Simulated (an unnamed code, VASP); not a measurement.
**CaF2 (Fluorite): VASP beside the unnamed code**

Wanted: the spread between two codes on one cell, functional and k mesh. The cell comes out of the VASP series on this material, whose earlier steps may have relaxed, scaled or displaced it; both programs get it as it stands.

Calculated with the unnamed code; plane waves, with VASP 6.6.1 beside it; zone-centre phonons at LDA.

**1. Starting point**

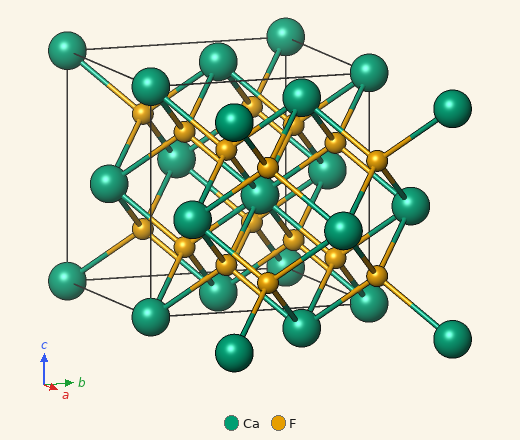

The cell as given, slightly off an axis (calcium teal, fluorine orange). 2×1×1 cells are drawn. This picture shows the conventional cell, with its axes. Some periodic images of atoms are drawn too.

**2. The unnamed code: zone-centre phonons, LDA**

The unnamed code runs on its default PAW (the set named soft_2) files.

Second derivatives magnify differences that forces hide, and they need a tight electronic threshold.

Input file input.yaml:

```yaml
crystal:
  lattice:
    - [0.0, 2.6688816037, 2.6688816037]
    - [2.6688816037, 0.0, 2.6688816037]
    - [2.6688816037, 2.6688816037, 0.0]
  atoms:
    - { symbol: Ca, position: [0.0, 0.0, 0.0] }
    - { symbol: F, position: [0.25, 0.25, 0.25] }
    - { symbol: F, position: [0.75, 0.75, 0.75] }
hamiltonian:
  xc: lda
  pseudopotentials: { kind: paw }
kpoints:
  mp_grid: { grid: [7, 7, 7] }
scf:
  occupations: { method: fixed }
phonons:
  method: dfpt
  qpoints: [[0, 0, 0]]
  dielectric: true
  rigid_motions: translations
```

Command:

```
dft run input.yaml --threads 4 --pin off --max-ram 9216MiB --backend cpu --events-out ev --progress --plain --runs-dir out
```

Numbers of over 12 decimals in the logs are rounded to 6 here.

What it wrote:

```text
Engine: dft, aarch64-unknown-linux-gnu
Pseudopotentials: kind: paw
Pseudopotential: Ca, paw, valence charge 10, recommended cutoff 420 eV (normal), Ca.paw
Pseudopotential: F, paw, valence charge 7, recommended cutoff 420 eV (normal), F.paw
Functional definition: SPW92
  exchange = slater_x
  correlation = pw_c
Crystal: 3 atoms, lattice volume = 38.021 Å³
Basis set: ecut = 420 eV, 725 PW (Γ), exchange–correlation on 54×54×54 points (8 copies of the dense FFT grid, shifted against one another)
Bands: 16, of which v1, the nominal top of the filled ones, is band 12 counted from 1 (11 counted from 0)
Symmetry: 48 space group operations
k-points: 64 of 343 (irreducible under 4 space group operations, time reversal used)
Non-local potential: Ca, projectors of the file, l = 0: 3, l = 1: 2, l = 2: 2
Non-local potential: F, projectors of the file, l = 0: 2, l = 1: 2, l = 2: 1
PAW form: soft (Blöchl's): semilocal exchange-correlation on the pseudo side does not see the compensation charge
PAW frozen core: Ca, regenerated for the run's functional, and the local potential with it (the file was generated under x = pbe(κ = 0.804, μ = 0.219515), c = pbe(β = 0.066725))
PAW frozen core: F, regenerated for the run's functional, and the local potential with it (the file was generated under x = pbe(κ = 0.804, μ = 0.219515), c = pbe(β = 0.066725))
PAW one-centre angular grid: Ca, 110 points (default); XC on 64 Gauss nodes
PAW one-centre angular grid: F, 110 points (default); XC on 64 Gauss nodes
Initial density: superposition of atomic densities (neutral atoms: chi_scale 0, normalization atom), corrected by the library's trained network
Initial wavefunctions: pseudopotential atomic-orbital guess
Functional: x = slater, c = lda
SCF iter   1: F=—  HF=-3366.688152 eV  |F-HF|=—  |Δ(HF+E_count)|=         —  Δρ=1.96e-2  dr2=1.03e-1  ethr=1.77e-3  ⟨swp⟩=4.2  Hψ=5166  notcnv=0  defer=77
preconditioner: auto → none  [insulator: Δε(μ)=7.101 eV  Ē_g=18.347 eV  n_scr=14 (ndim 8)  ℏωp=28.2 eV  f_vac=0.104  ε∞_Penn≈3.4]
SCF iter   2: F=—  HF=-3366.661617 eV  |F-HF|=—  |Δ(HF+E_count)|=   2.65e-2  Δρ=1.02e-2  dr2=1.85e-2  ethr=4.30e-4  ⟨swp⟩=2.0  Hψ=2318  notcnv=0  defer=119
SCF iter   3: F=—  HF=-3366.655628 eV  |F-HF|=—  |Δ(HF+E_count)|=   5.99e-3  Δρ=2.03e-3  dr2=7.97e-4  ethr=7.72e-5  ⟨swp⟩=2.0  Hψ=1619  notcnv=0  defer=119
SCF iter   4: F=—  HF=-3366.655387 eV  |F-HF|=—  |Δ(HF+E_count)|=   2.41e-4  Δρ=4.84e-4  dr2=2.44e-5  ethr=3.32e-6  ⟨swp⟩=2.4  Hψ=1627  notcnv=0  defer=123
SCF iter   5: F=—  HF=-3366.655377 eV  |F-HF|=—  |Δ(HF+E_count)|=   9.50e-6  Δρ=3.14e-5  dr2=1.31e-7  ethr=1.02e-7  ⟨swp⟩=2.7  Hψ=1747  notcnv=0  defer=37
SCF iter   6: F=—  HF=-3366.655379 eV  |F-HF|=—  |Δ(HF+E_count)|=   2.16e-6  Δρ=2.50e-6  dr2=1.77e-9  ethr=5.46e-10  ⟨swp⟩=2.1  Hψ=1771  notcnv=0
SCF iter   7: F=-3366.655379 eV  HF=-3366.655379 eV  |F-HF|=3.14e-11  |Δ(HF+E_count)|=  2.72e-10  Δρ=3.41e-7  dr2=3.46e-11  ethr=1.00e-12  ⟨swp⟩=7.6  Hψ=6330  notcnv=0
SCF 1 converged in 7 iterations: F = -3366.655379 eV  dr2 = 3.46e-11
  greatest PAW one-centre occupation: 0.996 electrons in one spin orbital (limit 2), on the Ca atom at site 0 (counted from 0), in its partial waves of l = 0
NSCF: frozen V_eff on 6 k-points
DFPT response loops at Γ: preconditioner auto → none (the input reference at scf.mixing.eps_inf says where Resta's filter doesn't serve); β = 0.50; Broyden in place of MSR1
SCF converged after 7 iterations
Free energy (F): -3366.655379 eV
Harris-Foulkes:  -3366.655379 eV  (|F-HF|=3.14e-11)
Internal energy: -3366.655379 eV  (E = F + TS)
E sigma→0 (E₀):  -3366.655379 eV
Fermi energy:    3.549975 eV
--- Per-component energies (eV) ---
  E_band       = -175.644605
  E_kinetic    = 691.563425
  E_local      = -1730.997765  (includes V_loc(G=0)·N_el)
  E_nonlocal   = 218.395745
  E_hartree    = 610.297877
  E_xc         = -293.423093
  E_vxc        = -374.855549  (∫ρ·V_xc dr)
  E_paw        = -1191.597669  (= ΣΔE_a)
  E_vpaw       = -200.350128  (= ΣTr[D̂ρ^β])
  E_aug_tail   = 0.004064  (compensation charges beyond the density's cutoff)
  E_ewald      = -1671.407632
  E_core_change = 0.509669  (= ΣΔE_core)
  E_smearing   = -0.000000  (= −TS)
  E_closure    = 0.000000  (closes the sum)
  Σ components = -3366.655379   (vs F -3366.655379, Δ=0.00e0)
--- Band table (eV; the first three rows and the last of 64) ---
  k-point 0: bands = [... 8 lower, 1.1944, 3.3147, 3.3147, 3.3147, 10.9248, 12.8844, 12.8844, 15.3336]
  k-point 1: bands = [... 8 lower, 1.3930, 3.0562, 3.2100, 3.2100, 11.4572, 12.9368, 12.9368, 15.1203]
  k-point 2: bands = [... 8 lower, 1.8261, 2.5690, 2.9638, 2.9638, 12.5316, 13.0493, 13.0493, 14.8268]
  k-point 63: bands = [... 8 lower, 2.2432, 2.3450, 2.7939, 3.3678, 12.2418, 13.2850, 13.8541, 14.2117]
--- Phonons (Γ-DFPT): 2 representative perturbations + reference, on 64 of 343 k-points (Σ response iterations 6) ---
  k mesh reduced under 4 symmetry operations, with k and −k counted as one. Each operation leaves every solved perturbation unchanged. A smaller set is not considered because the run solves the response to a homogeneous field
  ASR residual: 2.191e-4 → 0.000e0 eV/Å²; symmetrization residual: 2.564e-6 eV/Å²
  ASR residual per site (eV/Å²): 9.88e-5 2.19e-4 2.19e-4
  Γ frequencies (cm⁻¹): 0.00 0.00 0.00 272.79 272.79 272.79 335.28 335.28 335.28
  ε∞ (high-frequency dielectric tensor):
        2.364988    -0.000000     0.000000
        0.000000     2.364988     0.000000
       -0.000000     0.000000     2.364988
  ε⁰ (static dielectric tensor: ions relaxed, cell fixed):
        7.411303     0.000000    -0.000000
        0.000000     7.411303    -0.000000
       -0.000000    -0.000000     7.411303
  ε⁰ − ε∞ (ionic part):
        5.046315     0.000000    -0.000000
        0.000000     5.046315    -0.000000
       -0.000000    -0.000000     5.046315
  softest optical mode at Γ: 272.79 cm⁻¹; the repairs (sum rule, projections) moved no ω² at Γ by more than (1.86 cm⁻¹)²
  Born effective charges Z* (e; rows j = field, columns β = displacement):
    site 0:
         2.37896   -0.00000    0.00000
         0.00000    2.37896   -0.00000
         0.00000    0.00000    2.37896
    site 1:
        -1.18948    0.00000   -0.00000
         0.00000   -1.18948    0.00000
         0.00000   -0.00000   -1.18948
    site 2:
        -1.18948    0.00000   -0.00000
         0.00000   -1.18948    0.00000
         0.00000   -0.00000   -1.18948
  Z* charge neutrality: 1.116e-5 e pre-enforcement
  k-mesh period / interband length: 26.4 Å / 0.87 Å = 30.40 at k = (0.0000, 0.0000, 0.0000), direct gap 7.610 eV — 14 or more, which is no proof of convergence
  optical modes at Γ without the LO–TO term, one row a degenerate level:
      ω (cm⁻¹)  modes    IR ((D/Å)²/amu)
        272.79      3            20.0823
        335.28      3             0.0000
  optical modes at Γ + LO–TO along q̂ = [1.0000, 0.0000, 0.0000]:
      ω (cm⁻¹)  modes    IR ((D/Å)²/amu)
        272.79      2            13.3882
        335.28      3             0.0000
        482.91      1             6.6941
  optical modes at Γ + LO–TO along q̂ = [0.0000, 1.0000, 0.0000]:
      ω (cm⁻¹)  modes    IR ((D/Å)²/amu)
        272.79      2            13.3882
        335.28      3             0.0000
        482.91      1             6.6941
  optical modes at Γ + LO–TO along q̂ = [0.0000, 0.0000, 1.0000]:
      ω (cm⁻¹)  modes    IR ((D/Å)²/amu)
        272.79      2            13.3882
        335.28      3             0.0000
        482.91      1             6.6941
--- Phonons (arbitrary-q DFPT): 1 explicit q-point ---
  q = [0, 0, 0] (of the zone-centre solve; hermiticity 8.35e-7, symmetrization 6.27e-8): -0.00 0.00 0.00 272.79 272.79 272.79 335.28 335.28 335.28
  sum rule: each row above includes the acoustic sum rule's correction from the zone centre's row sums; it moved no ω² by more than (1.77 cm⁻¹)²
```

The job ended after 5.7 s (4 threads of Arm Neoverse V1, shared host; peak memory 0.43 GiB).

In the SCF lines HF is the Harris–Foulkes energy and dr2 the Hartree energy of the density residual, in eV; the loop may stop once dr2 is under the threshold and the program's other checks hold. Hψ counts applications of the Hamiltonian.

(Part 1 of 3 ends here.)

[Lines on the potential files, build, host, timing and source positions are cut from VASP's logs without a mark.]

[Logs are printed without paths, hosts, clocks, repeated set-up lines and the standing remarks that a program may print on its own settings, such as how far it seeks lower states.]

[Hosts, paths, dates, database ids (printed as entryN), source tags and the programs' standing remarks are cut or masked in the printed files.]
